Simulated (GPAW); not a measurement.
## Se: what the settings do to the optical spectrum

How far do the settings move the optical read-outs of Se?

Main program and level: GPAW 26.7.0; DFT, LDA, plane-wave PAW (GPAW data sets), scalar-relativistic, RPA, optical limit.

## (1) The structure

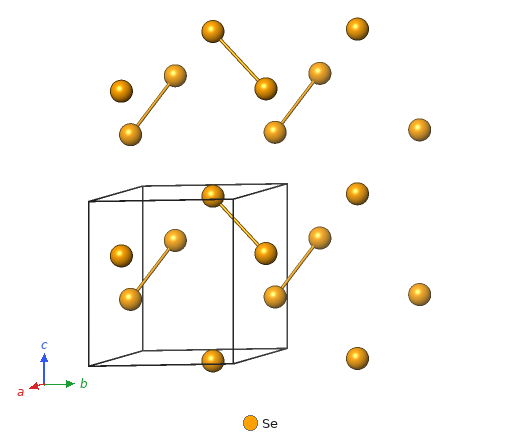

Start, viewed slightly off an axis; selenium orange. 1×2×2 cells are drawn. Bonds to atoms that aren't drawn are left out. Some periodic images of atoms are drawn too.

Structure file:

```cif
data_structure
_symmetry_space_group_name_H-M 'P 1'
_symmetry_Int_Tables_number 1
_cell_length_a 4.3662
_cell_length_b 4.3662
_cell_length_c 4.9536
_cell_angle_alpha 90.000
_cell_angle_beta 90.000
_cell_angle_gamma 120.000
_cell_volume 81.78
loop_
_atom_site_label
_atom_site_type_symbol
_atom_site_fract_x
_atom_site_fract_y
_atom_site_fract_z
_atom_site_occupancy
Se1 Se 0.77460 0.77460 0.00000 1
Se2 Se 0.00000 0.22540 0.66667 1
Se3 Se 0.22540 0.00000 0.33333 1
```

## (2) Ground state

First the ground state: is it a metal or has it a gap?

This step: DFT, LDA, plane-wave PAW (GPAW data sets), scalar-relativistic, ground state (GPAW 26.7.0).

Contents of gs.py:

```python
from ase import Atoms
from ase.dft.bandgap import bandgap
from gpaw import GPAW, PW, FermiDirac

atoms = Atoms(['Se', 'Se', 'Se'],
              cell=[[4.36620000, 0.00000000, 0.00000000],
                    [-2.18310000, 3.78124012, 0.00000000],
                    [0.00000000, 0.00000000, 4.95360000]],
              scaled_positions=[[0.77460000, 0.77460000, 0.00000000],
                                [0.00000000, 0.22540000, 0.66666667],
                                [0.22540000, 0.00000000, 0.33333333]],
              pbc=[True, True, True])
atoms.calc = GPAW(mode=PW(500), xc='LDA', kpts={'size': (6, 6, 5), 'gamma': True},
                  occupations=FermiDirac(0.05), maxiter=150, txt='gs.txt')
print('energy (eV)', atoms.get_potential_energy())
print('Fermi level (eV)', atoms.calc.get_fermi_level())
print('valence electrons', atoms.calc.get_number_of_electrons())
print('gap (eV)', bandgap(atoms.calc, output=None)[0])
print('direct gap (eV)', bandgap(atoms.calc, direct=True, output=None)[0])
atoms.calc.write('gs.gpw')
```

Command:

```bash
> OMP_NUM_THREADS=1 python gs.py
```

Numbers of over 12 decimals in the logs are rounded to 6 here.

The program printed:

```text
__  _  _
 | _ |_)|_||  |
 |__||  | ||/\| - 26.7.0

Versions:
  Python: 3.12.14
  ASE:    3.29.0
  Numpy:  2.5.5
  Scipy:  1.18.1
  Libxc:  7.0.0

Input parameters:
  mode=PW(ecut=500.0),
  kpts=MonkhorstPack(size=(6, 6, 5), gamma=True),
  maxiter=150,
  occupations=Occupations(name='fermi-dirac', width=0.05, fixmagmom=False),
  xc=XC(name='LDA')

Diagonalizing LCAO Hamiltonian
Converting LCAO to pw mode

       Se

[...]
|         10 |         5.983 |     0.000 |
|         11 |         6.280 |     0.000 |

Gap: 1.180 eV
Transition (v -> c):
  (s=0, k=75, n=8, [0.33, 0.50, 0.40]) -> (s=0, k=2, n=9, [0.00, 0.00, 0.40])
Direct/indirect transitions are different
Direct gap: 1.406 eV
Transition at: (s=0, k=70, n=8, [0.33, 0.33, 0.40])

--- standard output ---
energy (eV) -12.306692
Fermi level (eV) 4.723823
valence electrons 18.0
gap (eV) 1.180062
direct gap (eV) 1.406405
[key lines of the parts left out:]
Converged in 10 steps
Free energy:     -12.306693
dipole moment: (-8.062290, -13.964295, -18.293875)  # |e|*Ang
```

Run time: 31 s. Hardware: 1 thread of Arm Neoverse V2, shared host; peak memory 0.2 GiB.

Numbers from this step:

* energy: -12.31 eV
* Fermi energy: 4.724 eV
* gap on the k-mesh: 1.180 eV
* direct gap on the mesh: 1.406 eV
* electrons: 18

There is a gap, 1.18 eV on this mesh (points off the mesh can give less), so no carriers' term is needed.

## (3) Bands for the response

At the fixed density, many empty bands are solved on the mesh of the response, since the spectrum sums over them.

This step: DFT, LDA, plane-wave PAW (GPAW data sets), scalar-relativistic, bands at fixed density (GPAW 26.7.0).

Contents of nscf.py:

```python
from ase.dft.bandgap import bandgap
from gpaw import GPAW, FermiDirac

calc = GPAW('gs.gpw').fixed_density(kpts={'size': (12, 12, 12), 'gamma': True}, nbands=31, convergence={'bands': 25},
                                    occupations=FermiDirac(0.001), txt='nscf.txt')
print('gap (eV)', bandgap(calc, output=None)[0])
print('direct gap (eV)', bandgap(calc, direct=True, output=None)[0])
calc.write('full.gpw', mode='all')
```

Command:

```bash
> OMP_NUM_THREADS=1 python nscf.py
```

The program printed:

```text
Diagonalizing LCAO Hamiltonian
Converting LCAO to pw mode
convergence criteria:
- Maximum integral of absolute [eigenst]ate change: 4e-08 eV^2 / valence electron
maximum number of iterations: 150

SCF iterations
|iter     |      energy | eigst |  dens |
|iter:   1||             | +2.46 |       |
|iter:   2||             | +1.14 |       |
|iter:   3||             | -0.69 |       |
[...]
|iter:   7||             | -6.09 |       |
|iter:   8||             | -7.05 |       |
|iter:   9||             | -7.76c|       |
SCF steps: 9
  __  _  _
 | _ |_)|_||  |
 |__||  | ||/\| - 26.7.0

Versions:
  Python: 3.12.14
  ASE:    3.29.0
  Numpy:  2.5.5
  Scipy:  1.18.1
  Libxc:  7.0.0

Input parameters:
  mode=PW(ecut=500.0),
  convergence={'bands': 25},
  gpts=array([24, 24, 27]),
  kpts=MonkhorstPack(size=(12, 12, 12), gamma=True),
  maxiter=150,
  nbands=31,
  occupations=Occupations(name='fermi-dirac', width=0.001, fixmagmom=False),
  parallel={},
  xc=XC(name='LDA')

--- standard output ---
gap (eV) 0.906651
direct gap (eV) 1.123737
```

The job ended after 11 min (1 thread; peak memory 1.4 GiB).

This step gave:

- gap on the k-mesh: 0.9067 eV
- direct gap on the mesh: 1.124 eV

## (4) Dielectric function, RPA

Local fields let the induced charge screen the field inside the cell, which as a rule lowers ε, most along directions where the density is uneven.

This step: DFT, LDA, plane-wave PAW (GPAW data sets), scalar-relativistic, RPA, optical limit (GPAW 26.7.0).

Contents of df.py:

```python
from gpaw.response.df import DielectricFunction

df = DielectricFunction('full.gpw', frequencies={'type': 'nonlinear', 'domega0': 0.03, 'omega2': 8},
                        ecut=80,
                        eta=0.1,
                        nbands=25,
                        txt='df.txt')
for direction in ['x', 'z']:
    df.get_dielectric_function(xc='RPA', direction=direction, filename=f'df_{direction}.csv')
```

Command:

```bash
> OMP_NUM_THREADS=1 python df.py
```

The program printed:

```text
Using integrator: PointIntegrator
NonLinearFrequencyDescriptor(from 0.000 to 34.796 eV, 415 points)
Nonperiodic BCs:  [False False False]
Using integrator: PointIntegrator
NonLinearFrequencyDescriptor(from 0.000 to 34.796 eV, 415 points)
Nonperiodic BCs:  [False False False]

Calculating chi0 body with:
    Ground state adapter containing:
    Number of spins: 1
    Number of kpoints: 1728
    Number of irreducible kpoints: 868
    Number of completely occupied states: 9
    Number of partially occupied states: 9

    Linear response parametrization:
    q_c: [0.0, 0.0, 0.0]
[...]
Calculating chi0 optical extensions with:
    Ground state adapter containing:
    Number of spins: 1
    Number of kpoints: 1728
    Number of irreducible kpoints: 868
    Number of completely occupied states: 9
    Number of partially occupied states: 9

    Linear response parametrization:
    Number of frequency points: 415
    Planewave cutoff: 80.0
    Number of bands: 25
    Number of planewaves: 145
    Broadening (eta): 0.1
Integrating chi0 head and wings.

Symmetries of q_c:
    Direct symmetries (Uq -> q): 1
    Indirect symmetries (TUq -> q): 1
In total 2 allowed symmetries.

868 groups of equivalent kpoints. 49.768519% reduction.

Integral kind: spectral function wings
```

The job ended after 93 s (1 thread; peak memory 0.72 GiB).

Read-outs, printed or worked out from the files:

* electronic dielectric constant ε∞, mean over x, y and z (by symmetry where fewer were run): 11.11

Sum at mesh points, not converged in k; values under the direct gap are tails of Lorentzian lines. Table of Im ε by photon energy; read off at these points:

```tsv
photon energy (eV)	E ∥ x	E ∥ z
0.0	0	0
1.0	0.870	0.728
2.0	5.35	8.66
2.9	12.8	27.6
3.0	12.3	26.1
4.0	6.33	8.09
5.0	2.42	3.62
6.0	1.58	3.68
7.0	1.84	5.12
8.0	2.93	5.87
9.0	2.88	3.55
9.8	3.98	1.38
10.0	3.74	1.36
11.0	3.31	1.50
12.0	2.57	1.06
13.0	2.03	0.849
```

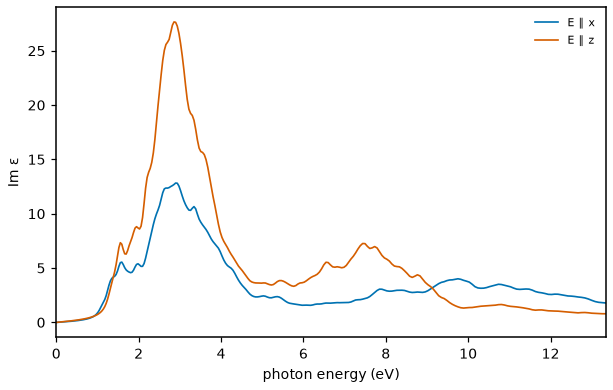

Im ε, plotted against photon energy.

## (5) Long-range kernel, α = 0.2 with scissors of 1.5 eV

The long-range kernel −α/q² adds an attraction of electron and hole with one typed parameter; it suits continuum excitons, not bound series.

This step: DFT, LDA, plane-wave PAW (GPAW data sets), scalar-relativistic, linear-response TDDFT with the long-range kernel, α = 0.2, optical limit (GPAW 26.7.0).

Contents of df.py:

```python
from gpaw.response.df import DielectricFunction

df = DielectricFunction('full.gpw', frequencies={'type': 'nonlinear', 'domega0': 0.03, 'omega2': 8},
                        ecut=80,
                        eta=0.1,
                        nbands=25,
                        eshift=1.5,
                        txt='df.txt')
for direction in ['x']:
    df.get_dielectric_function(xc='LR0.2', direction=direction, filename=f'df_{direction}.csv')
```

Command:

```bash
> OMP_NUM_THREADS=1 python df.py
```

The program printed:

```text
Using integrator: PointIntegrator
NonLinearFrequencyDescriptor(from 0.000 to 34.796 eV, 415 points)
Nonperiodic BCs:  [False False False]
Using integrator: PointIntegrator
NonLinearFrequencyDescriptor(from 0.000 to 34.796 eV, 415 points)
Nonperiodic BCs:  [False False False]

Calculating chi0 body with:
    Ground state adapter containing:
    Number of spins: 1
    Number of kpoints: 1728
    Number of irreducible kpoints: 868
    Number of completely occupied states: 9
    Number of partially occupied states: 9

    Linear response parametrization:
    q_c: [0.0, 0.0, 0.0]
[...]
Calculating chi0 optical extensions with:
    Ground state adapter containing:
    Number of spins: 1
    Number of kpoints: 1728
    Number of irreducible kpoints: 868
    Number of completely occupied states: 9
    Number of partially occupied states: 9

    Linear response parametrization:
    Number of frequency points: 415
    Planewave cutoff: 80.0
    Number of bands: 25
    Number of planewaves: 145
    Broadening (eta): 0.1
Integrating chi0 head and wings.

Symmetries of q_c:
    Direct symmetries (Uq -> q): 1
    Indirect symmetries (TUq -> q): 1
In total 2 allowed symmetries.

868 groups of equivalent kpoints. 49.768519% reduction.

Integral kind: spectral function wings
```

It took 91 s on 1 thread; peak memory 0.72 GiB.

Read-outs, printed or worked out from the files:

| Item | Value |
| --- | --- |
| electronic dielectric constant ε∞ along x | 7.446 |
| main peak of Im epsilon, first axis | 4.107 eV |

The runs together. The Im ε by photon energy; read off at these points:

```tsv
photon energy (eV)	base run	long-range kernel, α = 0.2 with scissors of 1.5 eV
0.0	0	0
1.0	0.870	0.0777
2.0	5.35	0.305
3.0	12.3	6.88
4.0	6.33	14.1
5.0	2.42	8.72
6.0	1.58	3.23
7.0	1.84	2.10
8.0	2.93	1.82
9.0	2.88	2.34
9.8	3.98	3.09
10.0	3.74	3.00
11.0	3.31	3.99
12.0	2.57	3.34
13.0	2.03	3.01
```

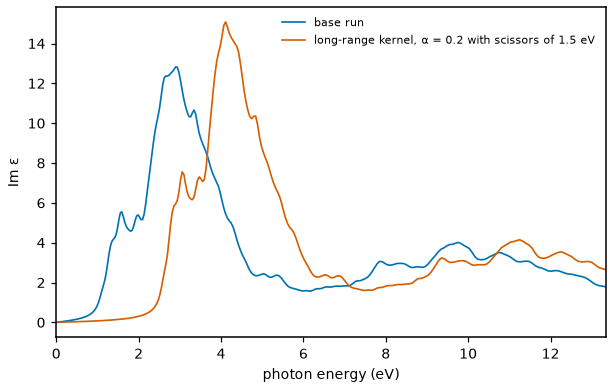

Im ε, plotted against photon energy.

ε∞ along x goes from 9.50 to 7.45, at about the same cost with the bands' step included (this step alone took 91 s, against 93 s). Kernel and scissors change together here, so their effects are mixed. The two runs hold different numbers of directions, so their times don't compare closely.

## (6) Bootstrap kernel with scissors of 0.5 eV

A long-range kernel whose strength is iterated with ε.

This step: DFT, LDA, plane-wave PAW (GPAW data sets), scalar-relativistic, linear-response TDDFT with the bootstrap kernel, optical limit (GPAW 26.7.0).

Contents of df.py:

```python
from gpaw.response.df import DielectricFunction

df = DielectricFunction('full.gpw', frequencies={'type': 'nonlinear', 'domega0': 0.03, 'omega2': 8},
                        ecut=80,
                        eta=0.1,
                        nbands=25,
                        eshift=0.5,
                        txt='df.txt')
for direction in ['x']:
    df.get_dielectric_function(xc='Bootstrap', direction=direction, filename=f'df_{direction}.csv')
```

Command:

```bash
> OMP_NUM_THREADS=1 python df.py
```

The program printed:

```text
Using integrator: PointIntegrator
NonLinearFrequencyDescriptor(from 0.000 to 34.796 eV, 415 points)
Nonperiodic BCs:  [False False False]
Using integrator: PointIntegrator
NonLinearFrequencyDescriptor(from 0.000 to 34.796 eV, 415 points)
Nonperiodic BCs:  [False False False]

Calculating chi0 body with:
    Ground state adapter containing:
    Number of spins: 1
    Number of kpoints: 1728
    Number of irreducible kpoints: 868
    Number of completely occupied states: 9
    Number of partially occupied states: 9

    Linear response parametrization:
    q_c: [0.0, 0.0, 0.0]
[...]
Calculating chi0 optical extensions with:
    Ground state adapter containing:
    Number of spins: 1
    Number of kpoints: 1728
    Number of irreducible kpoints: 868
    Number of completely occupied states: 9
    Number of partially occupied states: 9

    Linear response parametrization:
    Number of frequency points: 415
    Planewave cutoff: 80.0
    Number of bands: 25
    Number of planewaves: 145
    Broadening (eta): 0.1
Integrating chi0 head and wings.

Symmetries of q_c:
    Direct symmetries (Uq -> q): 1
    Indirect symmetries (TUq -> q): 1
In total 2 allowed symmetries.

868 groups of equivalent kpoints. 49.768519% reduction.

Integral kind: spectral function wings
```

Wall time 91 s (1 thread); peak memory 0.72 GiB.

This step gave:

```
electronic dielectric constant ε∞ along x : 9.055
main peak of Im epsilon, first axis       : 3.118 eV
```

The runs together. Im ε against photon energy; read off at these points:

```tsv
photon energy (eV)	base run	bootstrap kernel with scissors of 0.5 eV
0.0	0	0
1.0	0.870	0.255
2.0	5.35	6.43
3.0	12.3	13.4
4.0	6.33	8.90
5.0	2.42	3.28
6.0	1.58	2.10
7.0	1.84	1.80
8.0	2.93	2.30
9.0	2.88	2.97
9.8	3.98	3.72
10.0	3.74	3.96
11.0	3.31	3.29
12.0	2.57	2.98
13.0	2.03	2.37
```

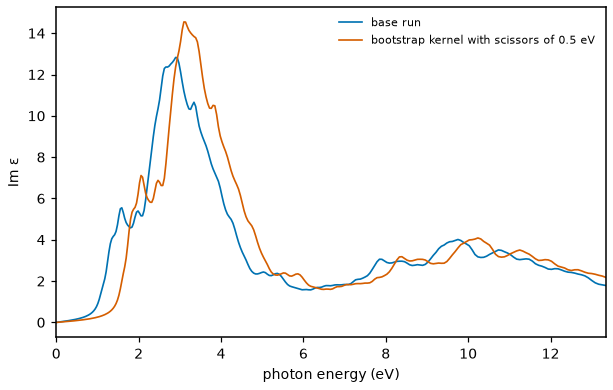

Im ε, plotted against photon energy.

ε∞ along x goes from 9.50 to 9.05, at about the same cost with the bands' step included (this step alone took 91 s, against 93 s). Kernel and scissors change together here, so their effects are mixed. The two runs hold different numbers of directions, so their times don't compare closely.

## (7) Scissors of 0.5 eV

The gap is opened by hand; the transitions move up and the static response falls.

This step: DFT, LDA, plane-wave PAW (GPAW data sets), scalar-relativistic, RPA, optical limit (GPAW 26.7.0).

Edit df.py of step 6 so:

```diff
@@ -9,2 +9,2 @@
 for direction in ['x']:
-    df.get_dielectric_function(xc='Bootstrap', direction=direction, filename=f'df_{direction}.csv')
+    df.get_dielectric_function(xc='RPA', direction=direction, filename=f'df_{direction}.csv')
```

Command:

```bash
> OMP_NUM_THREADS=1 python df.py
```

The program printed:

```text
Using integrator: PointIntegrator
NonLinearFrequencyDescriptor(from 0.000 to 34.796 eV, 415 points)
Nonperiodic BCs:  [False False False]
Using integrator: PointIntegrator
NonLinearFrequencyDescriptor(from 0.000 to 34.796 eV, 415 points)
Nonperiodic BCs:  [False False False]

Calculating chi0 body with:
    Ground state adapter containing:
    Number of spins: 1
    Number of kpoints: 1728
    Number of irreducible kpoints: 868
    Number of completely occupied states: 9
    Number of partially occupied states: 9

    Linear response parametrization:
    q_c: [0.0, 0.0, 0.0]
[...]
Calculating chi0 optical extensions with:
    Ground state adapter containing:
    Number of spins: 1
    Number of kpoints: 1728
    Number of irreducible kpoints: 868
    Number of completely occupied states: 9
    Number of partially occupied states: 9

    Linear response parametrization:
    Number of frequency points: 415
    Planewave cutoff: 80.0
    Number of bands: 25
    Number of planewaves: 145
    Broadening (eta): 0.1
Integrating chi0 head and wings.

Symmetries of q_c:
    Direct symmetries (Uq -> q): 1
    Indirect symmetries (TUq -> q): 1
In total 2 allowed symmetries.

868 groups of equivalent kpoints. 49.768519% reduction.

Integral kind: spectral function wings
```

The job ended after 92 s (1 thread; peak memory 0.72 GiB).

Read-outs, printed or worked out from the files:

| Item | Value |
| --- | --- |
| electronic dielectric constant ε∞ along x | 8.316 |
| main peak of Im epsilon, first axis | 3.415 eV |

[end of part 1 of 2]

[Machine, clock and banner lines and Python warnings are left out of the logs.]

[Logs are printed without paths, hosts, clocks, repeated set-up lines and the standing remarks that a program may print on its own settings, such as how far it seeks lower states.]

[Hosts, paths, dates, database ids (printed as entryN), source tags and the programs' standing remarks are cut or masked in the printed files.]
